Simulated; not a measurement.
# In2O3 (R-3c): Cl_O, q = −1

Aim: the structure, spin and electronic states of Cl_O in In2O3 (R-3c) with charge −1. The model is a cell of 80 host atoms with 1 O taken out and 1 Cl put in.

Calculated with an electronic-structure code; plane-wave PAW DFT, r2SCAN; relaxation and single points of a defect supercell at fixed charge in a uniform background.

## Step 1: The structure

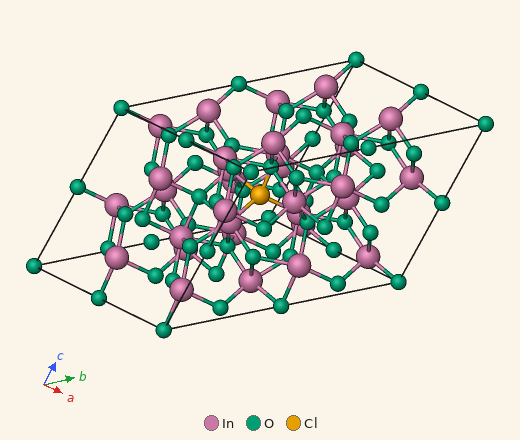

The starting structure, seen slightly off an axis (indium pink, oxygen teal, chlorine orange). Bonds to atoms that aren't drawn are left out. Some periodic images of atoms are drawn too.

The cell holds 80 atoms: 32 In, 47 O and 1 Cl. Cell: a = 11.607 Å, b = 11.607 Å, c = 11.607 Å, α = 56.7°, β = 56.7°, γ = 56.7°. It derives from In2O3 (space group R-3c). Nearest the centre at fractional (0.523, 0.375, 0.727): Cl55 at 0.00 Å, In74 at 2.13 Å, In53 at 2.13 Å, In12 at 2.26 Å, In11 at 2.26 Å, O6 at 2.83 Å, O37 at 2.83 Å, O38 at 2.95 Å. The cell carries charge −1.

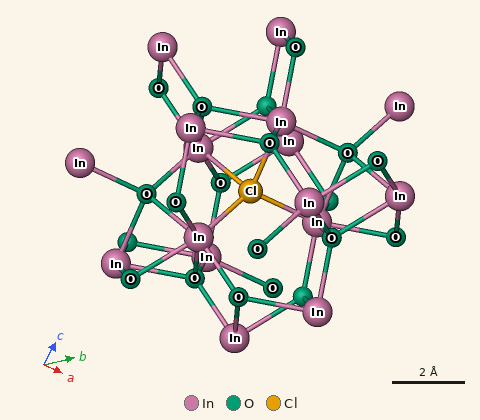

The atoms within 5 Å of the centre.

The host's dielectric constants go in as inputs: (5.22, 5.22, 4.98) for the electrons alone, (12.14, 12.14, 15.15) with the ions, computed on the host (DFPT, PBEsol, on the r2SCAN cell), and a cell off the functional's own equilibrium shifts the ionic part.

The cell's shortest repeat is 11.0 Å.

## Step 2: Relaxation, r2SCAN

Each atom starts 0.05 Å or so off its site in a random direction: a symmetric start keeps its symmetry, and would miss off-centre moves and Jahn–Teller distortions. Forces are taken at one point at (¼, ¼, ¼). The cell holds 1 electron more than the neutral one, with a uniform background that keeps it neutral on the whole.

qm1.relax/input.yaml

```yaml
crystal:
  lattice:
    - [5.50869548, 3.18044685, 9.70899349]
    - [-5.50869548, 3.18044685, 9.70899349]
    - [0.0, -6.36089361, 9.70899352]
  atoms:
    - { symbol: In, position: [0.32146711, 0.32146711, 0.32146711] }
    - { symbol: In, position: [0.42853289, 0.42853289, 0.42853289] }
    - { symbol: In, position: [0.17853289, 0.17853289, 0.17853289] }
    - { symbol: In, position: [0.07146711, 0.07146711, 0.07146711] }
    - { symbol: O, position: [0.02329444, 0.375, 0.22670556] }
    - { symbol: O, position: [0.375, 0.22670556, 0.02329444] }
    - { symbol: O, position: [0.22670556, 0.02329444, 0.375] }
    - { symbol: O, position: [0.47670556, 0.125, 0.27329444] }
    - { symbol: O, position: [0.27329444, 0.47670556, 0.125] }
    - { symbol: O, position: [0.125, 0.27329444, 0.47670556] }
    - { symbol: In, position: [0.32146711, 0.32146711, 0.82146711] }
    - { symbol: In, position: [0.42853289, 0.42853289, 0.92853289] }
    - { symbol: In, position: [0.17853289, 0.17853289, 0.67853289] }
    - { symbol: In, position: [0.07146711, 0.07146711, 0.57146711] }
    - { symbol: O, position: [0.02329444, 0.375, 0.72670556] }
    - { symbol: O, position: [0.375, 0.22670556, 0.52329444] }
    - { symbol: O, position: [0.22670556, 0.02329444, 0.875] }
    - { symbol: O, position: [0.47670556, 0.125, 0.77329444] }
    - { symbol: O, position: [0.27329444, 0.47670556, 0.625] }
    - { symbol: O, position: [0.125, 0.27329444, 0.97670556] }
    - { symbol: In, position: [0.32146711, 0.82146711, 0.32146711] }
    - { symbol: In, position: [0.42853289, 0.92853289, 0.42853289] }
    - { symbol: In, position: [0.17853289, 0.67853289, 0.17853289] }
    - { symbol: In, position: [0.07146711, 0.57146711, 0.07146711] }
    - { symbol: O, position: [0.02329444, 0.875, 0.22670556] }
    - { symbol: O, position: [0.375, 0.72670556, 0.02329444] }
    - { symbol: O, position: [0.22670556, 0.52329444, 0.375] }
    - { symbol: O, position: [0.47670556, 0.625, 0.27329444] }
    - { symbol: O, position: [0.27329444, 0.97670556, 0.125] }
    - { symbol: O, position: [0.125, 0.77329444, 0.47670556] }
    - { symbol: In, position: [0.32146711, 0.82146711, 0.82146711] }
    - { symbol: In, position: [0.42853289, 0.92853289, 0.92853289] }
    - { symbol: In, position: [0.17853289, 0.67853289, 0.67853289] }
    - { symbol: In, position: [0.07146711, 0.57146711, 0.57146711] }
    - { symbol: O, position: [0.02329444, 0.875, 0.72670556] }
    - { symbol: O, position: [0.375, 0.72670556, 0.52329444] }
    - { symbol: O, position: [0.22670556, 0.52329444, 0.875] }
    - { symbol: O, position: [0.47670556, 0.625, 0.77329444] }
    - { symbol: O, position: [0.27329444, 0.97670556, 0.625] }
    - { symbol: O, position: [0.125, 0.77329444, 0.97670556] }
    - { symbol: In, position: [0.82146711, 0.32146711, 0.32146711] }
    - { symbol: In, position: [0.92853289, 0.42853289, 0.42853289] }
    - { symbol: In, position: [0.67853289, 0.17853289, 0.17853289] }
    - { symbol: In, position: [0.57146711, 0.07146711, 0.07146711] }
    - { symbol: O, position: [0.52329444, 0.375, 0.22670556] }
    - { symbol: O, position: [0.875, 0.22670556, 0.02329444] }
    - { symbol: O, position: [0.72670556, 0.02329444, 0.375] }
    - { symbol: O, position: [0.97670556, 0.125, 0.27329444] }
    - { symbol: O, position: [0.77329444, 0.47670556, 0.125] }
    - { symbol: O, position: [0.625, 0.27329444, 0.47670556] }
    - { symbol: In, position: [0.82146711, 0.32146711, 0.82146711] }
    - { symbol: In, position: [0.92853289, 0.42853289, 0.92853289] }
    - { symbol: In, position: [0.67853289, 0.17853289, 0.67853289] }
    - { symbol: In, position: [0.57146711, 0.07146711, 0.57146711] }
    - { symbol: Cl, position: [0.52329444, 0.375, 0.72670556] }
    - { symbol: O, position: [0.875, 0.22670556, 0.52329444] }
    - { symbol: O, position: [0.72670556, 0.02329444, 0.875] }
    - { symbol: O, position: [0.97670556, 0.125, 0.77329444] }
    - { symbol: O, position: [0.77329444, 0.47670556, 0.625] }
    - { symbol: O, position: [0.625, 0.27329444, 0.97670556] }
    - { symbol: In, position: [0.82146711, 0.82146711, 0.32146711] }
    - { symbol: In, position: [0.92853289, 0.92853289, 0.42853289] }
    - { symbol: In, position: [0.67853289, 0.67853289, 0.17853289] }
    - { symbol: In, position: [0.57146711, 0.57146711, 0.07146711] }
    - { symbol: O, position: [0.52329444, 0.875, 0.22670556] }
    - { symbol: O, position: [0.875, 0.72670556, 0.02329444] }
    - { symbol: O, position: [0.72670556, 0.52329444, 0.375] }
    - { symbol: O, position: [0.97670556, 0.625, 0.27329444] }
    - { symbol: O, position: [0.77329444, 0.97670556, 0.125] }
    - { symbol: O, position: [0.625, 0.77329444, 0.47670556] }
    - { symbol: In, position: [0.82146711, 0.82146711, 0.82146711] }
    - { symbol: In, position: [0.92853289, 0.92853289, 0.92853289] }
    - { symbol: In, position: [0.67853289, 0.67853289, 0.67853289] }
    - { symbol: In, position: [0.57146711, 0.57146711, 0.57146711] }
    - { symbol: O, position: [0.52329444, 0.875, 0.72670556] }
    - { symbol: O, position: [0.875, 0.72670556, 0.52329444] }
    - { symbol: O, position: [0.72670556, 0.52329444, 0.875] }
    - { symbol: O, position: [0.97670556, 0.625, 0.77329444] }
    - { symbol: O, position: [0.77329444, 0.97670556, 0.625] }
    - { symbol: O, position: [0.625, 0.77329444, 0.97670556] }
  host:
    repeats: [2, 2, 2]
    atoms:
      - { symbol: In, position: [0.64293421, 0.64293421, 0.64293421] }
      - { symbol: In, position: [0.85706579, 0.85706579, 0.85706579] }
      # ... 8 more atoms of the perfect host
total_charge: -1
basis:
  ecutwfc: 500
  xc_grid: 2
hamiltonian:
  xc: r2scan
  pseudopotentials: { kind: paw, paw: { folder: soft_1 } }
kpoints:
  mp_grid: { grid: [1, 1, 1], shift: [0.25, 0.25, 0.25] }
scf:
  occupations: { method: fixed }
  max_iter: 80
output:
  forces: true
  charged_corrections:
    epsilon: [5.22, 5.22, 4.98]
    static_epsilon: [12.14, 12.14, 15.15]
    defect_position: [0.523294, 0.375, 0.726706]
relax:
  f_tol: 0.02
  max_steps: 80
  random_displacement: { amplitude: 0.05, seed: 2677 }
checkpoint:
  write: "../qm1.relax.run"
  compress: false
  write_wavefunctions: true
  write_every: 100000
```

On the command line:

```
$ dft run input.yaml --threads 4 --pin off --max-ram 15073MiB --backend cpu --events-out ev --progress --plain --runs-dir out
```

Numbers of over 12 decimals in the logs are rounded to 6 here.

The log of the run:

```text
[... repeated set-up lines and file paths are left out, and long positions are rounded to six places ...]
Engine: dft, aarch64-unknown-linux-gnu
Pseudopotentials: kind: paw
Pseudopotential: In, paw, valence charge 13, recommended cutoff 500 eV (meta_gga), soft_1/In.paw
Pseudopotential: O, paw, valence charge 6, recommended cutoff 500 eV (meta_gga), soft_1/O.paw
Pseudopotential: Cl, paw, valence charge 7, recommended cutoff 500 eV (meta_gga), soft_1/Cl.paw
Functional definition: r2SCAN
  parameter k0 = 0.174
  parameter k1 = 0.065
  parameter a1 = 4.9479
  exchange = r2scan_x(k0 = k0, k1 = k1, a1 = a1)
  correlation = r2scan_c
Crystal: 80 atoms, lattice volume = 1020.616 Å³
Basis set: ecut = 500 eV, 25859 PW (Γ), exchange–correlation on 180×180×180 points (8 copies of the dense FFT grid, shifted against one another)
Bands: 433, of which v1, the nominal top of the filled ones, is band 353 counted from 1 (352 counted from 0)
Symmetry: 1 space group operations
k-points: 1
Non-local potential: In, projectors of the file, l = 0: 2, l = 1: 2, l = 2: 2, l = 3: 1
Non-local potential: O, projectors of the file, l = 0: 2, l = 1: 2, l = 2: 1
Non-local potential: Cl, projectors of the file, l = 0: 2, l = 1: 2, l = 2: 1
PAW form: soft (Blöchl's): semilocal exchange-correlation on the pseudo side does not see the compensation charge
PAW frozen core: In, regenerated for the run's functional (the file was generated under x = pbe(κ = 0.804, μ = 0.219515), c = pbe(β = 0.066725))
PAW frozen core: O, regenerated for the run's functional (the file was generated under x = pbe(κ = 0.804, μ = 0.219515), c = pbe(β = 0.066725))
PAW frozen core: Cl, regenerated for the run's functional (the file was generated under x = pbe(κ = 0.804, μ = 0.219515), c = pbe(β = 0.066725))
PAW one-centre angular grid: In, 590 points (default); XC on 160 Gauss nodes
PAW one-centre angular grid: O, 302 points (default); XC on 160 Gauss nodes
PAW one-centre angular grid: Cl, 302 points (default); XC on 160 Gauss nodes
Initial density: superposition of atomic densities (chi_scale 0.1, normalization cell, long waves kept (reshape's long-wave potential 0.08 eV rms))
Initial wavefunctions: pseudopotential atomic-orbital guess
Functional: x = r2scan, c = r2scan; τ floored in thin density (d = 2e-4 eV/Å³)
SCF iter   1: F=—  HF=-207396.183526 eV  |F-HF|=—  |Δ(HF+E_count)|=         —  Δρ=7.08e-2  dr2=3.96e1  dr2_τ=3.77e0  ethr=3.10e-3  ⟨swp⟩=5.0  Hψ=1272  notcnv=0  defer=76
preconditioner: auto → Resta (q_TF=auto, 2.566 Å⁻¹)  ε∞=4.0  [insulator: Δε(μ)=1.821 eV  Ē_g=17.813 eV  n_scr=294 (ndim 8)  ℏωp=30.9 eV  f_vac=0.000  ε∞_Penn≈4.0]
SCF iter   2: F=—  HF=-207392.113989 eV  |F-HF|=—  |Δ(HF+E_count)|=    4.07e0  Δρ=3.71e-2  dr2=9.58e0  dr2_τ=4.80e-1  ethr=3.10e-3  ⟨swp⟩=5.0  Hψ=832  notcnv=0  defer=76
SCF iter   3: F=—  HF=-207391.656451 eV  |F-HF|=—  |Δ(HF+E_count)|=   4.58e-1  Δρ=7.52e-3  dr2=7.15e-1  dr2_τ=6.60e-2  ethr=1.36e-3  ⟨swp⟩=5.0  Hψ=834  notcnv=0  defer=78
SCF iter   4: F=—  HF=-207391.614187 eV  |F-HF|=—  |Δ(HF+E_count)|=   4.23e-2  Δρ=3.41e-3  dr2=7.95e-2  dr2_τ=1.13e-2  ethr=1.01e-4  ⟨swp⟩=4.0  Hψ=714  notcnv=0  defer=78
SCF iter   5: F=—  HF=-207391.620253 eV  |F-HF|=—  |Δ(HF+E_count)|=   6.07e-3  Δρ=9.02e-4  dr2=7.40e-3  dr2_τ=4.16e-4  ethr=1.13e-5  ⟨swp⟩=4.0  Hψ=828  notcnv=0  defer=78
SCF iter   6: F=—  HF=-207391.624189 eV  |F-HF|=—  |Δ(HF+E_count)|=   3.94e-3  Δρ=6.06e-4  dr2=3.08e-3  dr2_τ=3.39e-4  ethr=1.05e-6  ⟨swp⟩=2.0  Hψ=712  notcnv=0  defer=78
SCF iter   7: F=—  HF=-207391.623576 eV  |F-HF|=—  |Δ(HF+E_count)|=   6.14e-4  Δρ=1.01e-4  dr2=9.72e-5  dr2_τ=8.91e-6  ethr=4.36e-7  ⟨swp⟩=2.0  Hψ=710  notcnv=0  defer=78
SCF iter   8: F=—  HF=-207391.623619 eV  |F-HF|=—  |Δ(HF+E_count)|=   4.29e-5  Δρ=3.81e-5  dr2=1.37e-5  dr2_τ=1.08e-6  ethr=1.38e-8  ⟨swp⟩=2.0  Hψ=710  notcnv=0  defer=78
SCF iter   9: F=-207391.623617 eV  HF=-207391.623618 eV  |F-HF|=1.78e-6  |Δ(HF+E_count)|=   9.71e-8  Δρ=1.91e-5  dr2=3.21e-6  dr2_τ=3.44e-7  ethr=1.42e-9  ⟨swp⟩=4.0  Hψ=1285  notcnv=0
SCF 1 converged in 9 iterations: F = -207391.623617 eV  dr2 = 3.21e-6
  greatest PAW one-centre occupation: 0.990 electrons in one spin orbital (limit 2), on the In atom at site 42 (counted from 0), in its partial waves of l = 2
relax step   1: F+E_penalty+E_count = -207391.62361671 eV  Δ(F+E_penalty+E_count) = +0.000e0 eV  max|allowed force component| = 8.076e0 eV/Å  Δτ_max = 0.0000 Å  (9 SCF iters, dr2 threshold 1.00e-5 eV, accepted)
[... the SCF cycles and remarks between the steps are left out from here to the last step ...]
relax step   2: F+E_penalty+E_count = -207395.66164388 eV  Δ(F+E_penalty+E_count) = -4.038e0 eV  max|allowed force component| = 2.153e0 eV/Å  Δτ_max = 0.1949 Å  (6 SCF iters, dr2 threshold 1.00e-4 eV, accepted)
relax step   3: F+E_penalty+E_count = -207396.84387204 eV  Δ(F+E_penalty+E_count) = -1.182e0 eV  max|allowed force component| = 1.046e0 eV/Å  Δτ_max = 0.2000 Å  (7 SCF iters, dr2 threshold 1.00e-4 eV, accepted)
relax step   4: F+E_penalty+E_count = -207397.02664002 eV  Δ(F+E_penalty+E_count) = -1.828e-1 eV  max|allowed force component| = 4.551e-2 eV/Å  Δτ_max = 0.0996 Å  (6 SCF iters, dr2 threshold 7.78e-5 eV, accepted)
relax step   5: F+E_penalty+E_count = -207397.02664241 eV  Δ(F+E_penalty+E_count) = -2.391e-6 eV  max|allowed force component| = 4.564e-2 eV/Å  Δτ_max = 0.0000 Å  (4 SCF iters, accepted)
SCF iter   1: F=—  HF=-207397.021788 eV  |F-HF|=—  |Δ(HF+E_count)|=         —  Δρ=8.49e-4  dr2=4.54e-3  dr2_τ=2.99e-2  ethr=5.83e-6  ⟨swp⟩=5.0  Hψ=978  notcnv=0  defer=78
SCF iter   2: F=—  HF=-207397.026606 eV  |F-HF|=—  |Δ(HF+E_count)|=   4.82e-3  Δρ=3.41e-4  dr2=5.83e-4  dr2_τ=6.50e-5  ethr=6.43e-7  ⟨swp⟩=2.0  Hψ=826  notcnv=0  defer=78
SCF iter   3: F=—  HF=-207397.026769 eV  |F-HF|=—  |Δ(HF+E_count)|=   1.63e-4  Δρ=1.13e-4  dr2=9.49e-5  dr2_τ=1.15e-5  ethr=8.26e-8  ⟨swp⟩=2.0  Hψ=667  notcnv=0  defer=75
SCF iter   4: F=—  HF=-207397.028336 eV  |F-HF|=—  |Δ(HF+E_count)|=   1.57e-3  Δρ=6.67e-5  dr2=3.70e-5  dr2_τ=4.46e-6  ethr=1.34e-8  ⟨swp⟩=2.0  Hψ=710  notcnv=0  defer=71
SCF iter   5: F=—  HF=-207397.028335 eV  |F-HF|=—  |Δ(HF+E_count)|=   5.68e-7  Δρ=1.28e-5  dr2=2.37e-6  dr2_τ=9.79e-8  ethr=5.24e-9  ⟨swp⟩=2.0  Hψ=707  notcnv=0  defer=71
SCF iter   6: F=—  HF=-207397.028335 eV  |F-HF|=—  |Δ(HF+E_count)|=   5.10e-8  Δρ=5.91e-6  dr2=2.75e-7  dr2_τ=3.20e-8  ethr=3.36e-10  ⟨swp⟩=2.0  Hψ=701  notcnv=0  defer=71
SCF iter   7: F=—  HF=-207397.028335 eV  |F-HF|=—  |Δ(HF+E_count)|=   6.67e-8  Δρ=3.80e-6  dr2=1.18e-7  dr2_τ=1.37e-8  ethr=1.42e-11  ⟨swp⟩=4.0  Hψ=1288  notcnv=0
SCF iter   8: F=-207397.028335 eV  HF=-207397.028335 eV  |F-HF|=1.46e-9  |Δ(HF+E_count)|=   1.64e-8  Δρ=7.46e-7  dr2=5.24e-9  dr2_τ=2.10e-10  ethr=1.42e-11  ⟨swp⟩=3.0  Hψ=1138  notcnv=0
SCF 6 converged in 8 iterations: F = -207397.028335 eV  dr2 = 5.24e-9
relax step   6: F+E_penalty+E_count = -207397.02833536 eV  Δ(F+E_penalty+E_count) = -1.693e-3 eV  max|allowed force component| = 1.100e-2 eV/Å  Δτ_max = 0.0091 Å  (8 SCF iters, accepted)
NSCF: frozen V_eff on 1 k-points
the band table was solved once a step of the walk had ended and its energy, with any forces and stress, was formed, with the checks that follow a solve (1653 applications of the Hamiltonian). They found nothing against the state; [...]
iter 1 solved again at ethr=1.00e-12 eV; its pass at ethr=3.10e-3 eV (dr2=5.07e-9 eV) is discarded
SCF iter   1: F=—  HF=-207397.028335 eV  |F-HF|=—  |Δ(HF+E_count)|=         —  Δρ=7.45e-7  dr2=5.22e-9  dr2_τ=2.10e-10  ethr=1.00e-12  ⟨swp⟩=2.0  Hψ=1553  notcnv=0
SCF iter   2: F=-207397.028335 eV  HF=-207397.028335 eV  |F-HF|=1.75e-10  |Δ(HF+E_count)|=  1.16e-10  Δρ=3.49e-7  dr2=1.32e-9  dr2_τ=7.45e-11  ethr=1.00e-12  ⟨swp⟩=2.0  Hψ=790  notcnv=0
SCF 7 converged in 2 iterations: F = -207397.028335 eV  dr2 = 1.32e-9
NSCF: frozen V_eff on 1 k-points
the band table was solved once a step of the walk had ended and its energy, with any forces and stress, was formed, with the checks that follow a solve (1190 applications of the Hamiltonian). They found nothing against the state; [...]
SCF converged after 2 iterations
Free energy (F): -207397.028335 eV
Harris-Foulkes:  -207397.028335 eV  (|F-HF|=1.75e-10)
Internal energy: -207397.028335 eV  (E = F + TS)
E sigma→0 (E₀):  -207397.028335 eV
Fermi energy:    10.857444 eV
--- Per-component energies (eV) ---
  E_band       = -115.390320
  E_kinetic    = 15227.494236
  E_local      = -45013.499520  (includes V_loc(G=0)·N_el)
  E_nonlocal   = 13041.654017
  E_hartree    = 17775.917108
  E_xc         = -7622.153499
  E_vxc        = -7909.837856  (∫ρ·V_xc dr)
  E_paw        = -144110.294164  (= ΣΔE_a)
  E_vpaw       = -11520.561664  (= ΣTr[D̂ρ^β])
  E_aug_tail   = 0.009209  (compensation charges beyond the density's cutoff)
  E_vtau       = 507.517229  (kinetic-family band-sum trace: ∫τ·v_τ [+ j·A + Jᵃ·Aᵃ] dr)
  E_ewald      = -56725.415669
  E_core_change = 29.259947  (= ΣΔE_core)
  E_smearing   = -0.000000  (= −TS)
  E_closure    = -0.000000  (closes the sum)
  E_deformation_potential = -17.800449  (in the stress; not in F)
  Σ components = -207397.028335   (vs F -207397.028335, Δ=0.00e0)
--- Forces (eV/Å), atoms counted from 1 ---
  atom   1  In    -0.00078960     0.00001838     0.00092108
  atom   2  In    -0.00350963    -0.00044882    -0.00837884
  [... 3 atoms left out ...]
  atom   6  O      0.00116899     0.00577142     0.00045412
  [... 4 atoms left out ...]
  atom  11  In    -0.00313572    -0.00840239    -0.00889680
  atom  12  In    -0.00596387    -0.00712220     0.00665735
  [... 5 atoms left out ...]
  atom  18  O     -0.00495121     0.00388190     0.00931700
  [... 18 atoms left out ...]
  atom  37  O      0.00564747     0.00338396    -0.00038526
  atom  38  O      0.00649536    -0.00232245    -0.00934502
  [... 14 atoms left out ...]
  atom  53  In     0.00384638    -0.00271870    -0.01100985
  [... 1 atom left out ...]
  atom  55  Cl     0.00274845     0.00960541     0.00372340
  [... 3 atoms left out ...]
  atom  59  O      0.00269608    -0.00306498    -0.00623402
  [... 14 atoms left out ...]
  atom  74  In    -0.00277112    -0.00041481     0.00639429
  [... 6 atoms left out ...]
  max |Σ_I F_I| component: 5.18e-4 eV/Å
--- Charged-cell corrections in eV (Makov–Payne, q = -1.000 e, ε = [12.140, 12.140, 15.150]) ---
  F (periodic)     = -207397.028335  (uncorrected; the corrections below are reported, never added to it)
  E_corr1          = +0.158000  (monopole, q²α_M/2ε̄L, of the cell on which ε is isotropic)
  F Makov-Payne    = -207396.870336  (F + E_corr1; no measured alignment; for a localised charge, not one spread in a band: unchecked)
  no potential alignment in this run, which stands beside a crystal: run the host's input off dft write-host-input, and read the two finished runs by dft place-levels (neither reads a slab, a wire or a sheet, whose cell leaves a vacuum)
--- Band table (eV) ---
  k-point 0: bands = ["-9.8806", "-9.6299", "-9.5855", "-9.5506", [... 425 left out ...] "19.8253", "19.8712", "19.9017", "19.9375"]
--- Relaxed structure (6 steps of the walk, 6 accepted, 0 SCFs on fresh bases) ---
  F+E_penalty+E_count = -207397.02833536 eV   max|allowed force component| = 1.100e-2 eV/Å
  atoms:
    - { symbol: In, position: [0.319123, 0.323053, 0.326545] }
    - { symbol: In, position: [0.432273, 0.425446, 0.430851] }
    [... 3 atoms left out ...]
    - { symbol: O, position: [0.373464, 0.230866, 0.019144] }
    [... 4 atoms left out ...]
    - { symbol: In, position: [0.308087, 0.311893, 0.830267] }
    - { symbol: In, position: [0.419784, 0.438206, 0.941954] }
    [... 5 atoms left out ...]
    - { symbol: O, position: [0.478926, 0.123192, 0.771163] }
    [... 18 atoms left out ...]
    - { symbol: O, position: [0.230896, 0.519243, 0.876595] }
    - { symbol: O, position: [0.478889, 0.626899, 0.771125] }
    [... 14 atoms left out ...]
    - { symbol: In, position: [0.703186, 0.141665, 0.668778] }
    [... 1 atom left out ...]
    - { symbol: Cl, position: [0.542557, 0.375051, 0.707434] }
    [... 3 atoms left out ...]
    - { symbol: O, position: [0.775635, 0.487271, 0.618406] }
    [... 14 atoms left out ...]
    - { symbol: In, position: [0.581277, 0.608455, 0.546863] }
    [... 6 atoms left out ...]
```

It took 4.1 min on 4 threads of Arm Neoverse V2, shared host; peak memory 3.7 GiB.

(Part 1 of 2 ends here.)

[Logs are printed without paths, hosts, clocks, repeated set-up lines and the standing remarks that a program may print on its own settings, such as how far it seeks lower states.]

[Hosts, paths, dates, database ids (printed as entryN), source tags and the programs' standing remarks are cut or masked in the printed files.]

[A defect's name tells the site on which it was built; relaxed atoms can leave that site.]

[For some hosts the program warned that the k-mesh of the response run may be too coarse for force constants and the static dielectric constant; such warnings are not shown here.]
